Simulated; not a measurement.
# Charge state +1 of V_Li-Cl_F in LiF (Fm-3m), part 2 of 2

One charge state (+1) of a complex in LiF (Fm-3m), run in a cell of 54 host atoms with 1 site emptied and Cl put on another atom's site.

Plane-wave PAW DFT, PBEsol; relaxation and single points of a defect supercell at fixed charge in a uniform background.

So far. Step 2 (Geometry, PBEsol): Among the atoms that came to bonding distance: F32–Cl28 1.88 Å (from 2.83); F46–Cl28 1.88 Å (from 2.83).

**3. Single point on the relaxed structure**

Level of this step: plane-wave PAW DFT, PBEsol; single point of a charged defect supercell on the structure relaxed with PBEsol; PAW set soft_1.

Defect states can disperse in a cell of this size, so the energy is taken again at a 2×2×2 shifted mesh, on the relaxed structure. This run also reports how far each state near the gap is spread.

The sampling is now a 2×2×2 shifted mesh.

File qp1.point/input.yaml:

```yaml
crystal:
  checkpoint: "../qp1.relax_smeared.run"
  host: checkpoint
total_charge: 1
basis:
  ecutwfc: 420
  xc_grid: 2
hamiltonian:
  xc: pbesol
  pseudopotentials: { kind: paw, paw: { folder: soft_1 }, xc_functional: pbe }
kpoints:
  mp_grid: { grid: [2, 2, 2], shift: [0.5, 0.5, 0.5] }
scf:
  occupations: { method: fermi_dirac, width: 0.01 }
  max_iter: 60
output:
  forces: true
  eigenvalues: true
  charged_corrections:
    epsilon: 2.09
    static_epsilon: 9.46
    defect_position: [0.583333, 0.583333, 0.416667]
  eigenstates: { localisation: true }
  populations: true
checkpoint:
  read: "../qp1.relax_smeared.run"
  write: "../qp1.point.run"
  compress: false
  write_wavefunctions: false
  write_every: 100000
```

Command:

```console
$ dft run input.yaml --threads 4 --pin off --max-ram 7536MiB --backend cpu --events-out ev --progress --plain --runs-dir out
```

Numbers of over 12 decimals in the logs are rounded to 6 here.

The program printed:

```text
[...]
crystal.checkpoint: the structure is that of <dir>, a `relax` run, at its step 15: its result, under pbesol at a charge of 1 e; 53 atoms read, 0 with a starting moment; crystal.structure_sha256 for this input is
[...]
Crystal: 53 atoms, lattice volume = 434.138 Å³
Basis set: ecut = 420 eV, 8441 PW (Γ), exchange–correlation on 120×120×120 points (8 copies of the dense FFT grid, shifted against one another)
Bands: 186, of which v1, the nominal top of the filled ones, is band 133 counted from 1 (132 counted from 0)
Symmetry: 1 space group operations
[...]
k-points: 4 of 8 (time reversal used)
[...]
Stability of the state it starts from, as read at its close in the unpolarized treatment: not read negative (Ritz values of 1 − χ₀K, real part plus size of imaginary part, from 1.1 to 1.2, by its mixing steps under no symmetry)
[...]
iter 1 solved again at ethr=6.77e-7 eV; its pass at ethr=3.10e-3 eV (dr2=1.80e-3 eV) is discarded
[...]
SCF iter   6: F=-27230.920157 eV  HF=-27230.920157 eV  |F-HF|=3.69e-9  |Δ(HF+E_count)|=   1.01e-8  Δρ=1.36e-6  dr2=6.57e-9  ethr=2.13e-11  ⟨swp⟩=11.2  Hψ=3437  notcnv=0
SCF 1 converged in 6 iterations: F = -27230.920157 eV  dr2 = 6.57e-9
[...]
SCF converged after 6 iterations
Free energy (F): -27230.920157 eV
[...]
Internal energy: -27230.920157 eV  (E = F + TS)
E sigma→0 (E₀):  -27230.920157 eV
Fermi energy:    3.703263 eV
[...]
--- Forces (eV/Å), atoms counted from 1 ---
  atom   1  Li     0.00343101    -0.00022222    -0.01084096
  atom   2  F     -0.00076375    -0.00073027    -0.00048329
  [... 25 atoms left out ...]
  atom  28  Cl    -0.00054702     0.00095940    -0.01556163
  [... 1 atom left out ...]
  atom  30  F      0.00546036     0.00383772    -0.00330855
  [... 1 atom left out ...]
  atom  32  F     -0.00728336    -0.02822284     0.01080668
  atom  33  Li     0.00418951     0.00552869     0.00384567
  atom  34  F     -0.02837631     0.00051294    -0.00683974
  atom  35  Li    -0.00471704    -0.00368082     0.00279323
  [... 8 atoms left out ...]
  atom  44  F      0.01953628    -0.00399435    -0.00167772
  atom  45  Li     0.00594679     0.00157639     0.00864435
  atom  46  F      0.01475966     0.03125851     0.01388201
  atom  47  Li    -0.00497672    -0.00571078    -0.00379025
  [... 6 atoms left out ...]
  max |Σ_I F_I| component: 1.28e-5 eV/Å
--- Charged-cell corrections in eV (Makov–Payne, q = +1.000 e, ε = 2.090 of the electrons, 9.460 with the ions) ---
[...]
E_corr1          = +1.314032  (monopole, q²α_M/2εL)
  F Makov-Payne    = n/a  (the rows are of the electrons' constant alone; dft place-levels tells what screens the charge)
[...]
--- Band table (eV) ---
[...]
[... further k-points left out ...]
--- Löwdin populations: 53 sites ---
  site symbol       q [e]
     0     Li      2.2187
     1      F      7.7170
  [... 25 atoms left out ...]
    27     Cl      6.5747
  [... 1 atom left out ...]
    29      F      7.7146
  [... 1 atom left out ...]
    31      F      7.4542
    32     Li      2.2193
    33      F      7.7281
    34     Li      2.2297
  [... 8 atoms left out ...]
    43      F      7.7280
    44     Li      2.2297
    45      F      7.4532
    46     Li      2.2193
  [... 6 atoms left out ...]
  spilling = 0.005922 (of n_electrons = 266.000000)
```

Run time: 21 s. Hardware: 4 threads of Arm Neoverse V2, shared host; peak memory 1.7 GiB; 76 s of CPU time.

Under PBEsol at a 2×2×2 shifted mesh the largest force component on this structure is 0.03 eV/Å.

From eigenstates.tsv, first k-point; energies on the run's zero. The participation number counts the atoms that a state is spread over, of 53; bands count from 0.

```tsv
spin	band	energy (eV)	occupation	participation	largest share on	share
both	127	1.147	2.00	13.3	F44	0.19
both	128	1.194	2.00	14.7	F34	0.16
both	129	1.232	2.00	10.5	F44	0.23
both	130	1.262	2.00	6.9	F34	0.26
both	131	1.940	2.00	3.9	Cl28	0.46
both	132	2.482	2.00	3.7	Cl28	0.44
both	133	4.908	0.00	2.9	Cl28	0.51
both	134	9.775	0.00	16.6	Li29	0.15
both	135	11.082	0.00	43.3	Li29	0.06
both	136	11.552	0.00	41.3	Li33	0.04
both	137	11.831	0.00	44.7	Cl28	0.04
```

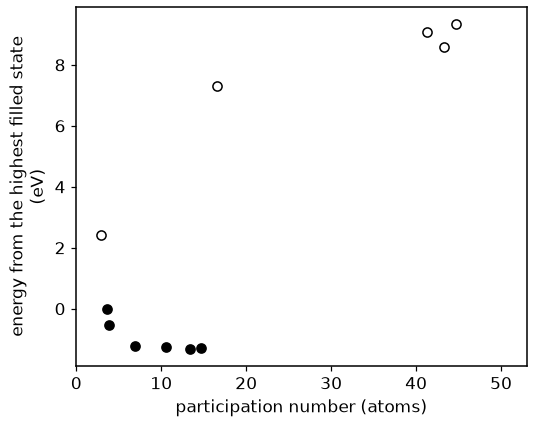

States next to the filling edge at the first k-point: energy against spread. Filled marks are occupied, open marks empty.

Under PBEsol at the first k-point of a 2×2×2 shifted mesh, the highest filled state is spread over 4 of 53 atoms, and the lowest empty one, 2.43 eV above it, is spread over 3 of 53 atoms.

Valence electrons by atom (Löwdin), nearest atoms first, with the excess over far atoms of the same element, which can also hold differences between inequivalent host sites (the log counts sites from 0):

```tsv
atom	distance from the centre (Å)	electrons	excess
Cl28	0.43	6.575	-
F46	1.98	7.453	-0.265
F32	1.99	7.454	-0.264
Li35	2.40	2.230	0.012
Li45	2.41	2.230	0.012
Li47	2.51	2.219	0.001
Li33	2.52	2.219	0.001
F34	2.66	7.728	0.010
```

From the caveats of place-levels on the PBEsol run of this state at a 2×2×2 shifted mesh, each cut to its opening words:

- charge +1: its alignment with the host at atomic sites is doubtful: the cell is too small to show whether the defect's potential has decayed: take a larger one
- charge +1: the far atoms show a dipole or second moment of the defect's charge, for which the correction takes or leaves out 3.125 eV: further moments aren't read, and [...]

**4. Results**

```json
{
  "charge": "+1",
  "total moment": "none, the run has no spin polarisation",
  "energy gained in the first finished relaxation of this state as set up": "3.54 eV, from the randomly displaced start",
  "largest displacement from the ideal sites": "1.43 Å",
  "atoms nearest to the centre": "Cl 0.43, F 1.98, F 1.99, Li 2.40, Li 2.41, Li 2.51, Li 2.52 Å",
  "correction by place-levels, image charge and alignment (PBEsol)": "0.41 eV",
  "highest filled state at the first k-point": "spread over 4 of 53 atoms",
  "lowest empty state at the first k-point": "2.43 eV above it, spread over 3 of 53 atoms"
}
```

In words: At charge +1 the cell relaxes by 3.54 eV from its start (a figure that depends in part on that start) in its first finished relaxation; after the last one (PBEsol) atoms stand up to 1.43 Å from the ideal sites; at the first k-point the highest filled state is spread over 4 of 53 atoms and the lowest empty one lies 2.43 eV above it. place-levels (PBEsol) holds charge +1 at 0 μB (lowest) and 2 μB (0.40 eV over the lowest), and puts (+1/0) at 1.31 eV above the valence top, with a gap of 9.06 eV. The energy fell by 3.544 eV from the randomly displaced start; against the sites as typed, Cl28 ends farthest off, by 1.43 Å, once the mean shift is taken out. Against a neutral run at the same places, place-levels reads the difference in charge as narrow (0.93 Å where it is widest against the cell, wide from 1.20 Å); the carrier so read can be that of either run. Fixed occupations did not converge here, and a width of 0.01 eV did. What this leaves open: the images are only 8.5 Å apart; PBEsol makes the gap too small and tends to spread out bound carriers.

[Logs are printed without paths, hosts, clocks, repeated set-up lines and the standing remarks that a program may print on its own settings, such as how far it seeks lower states.]

[Hosts, paths, dates, database ids (printed as entryN), source tags and the programs' standing remarks are cut or masked in the printed files.]

[A defect's name tells the site on which it was built; relaxed atoms can leave that site.]

[For some hosts the program warned that the k-mesh of the response run may be too coarse for force constants and the static dielectric constant; such warnings are not shown here.]
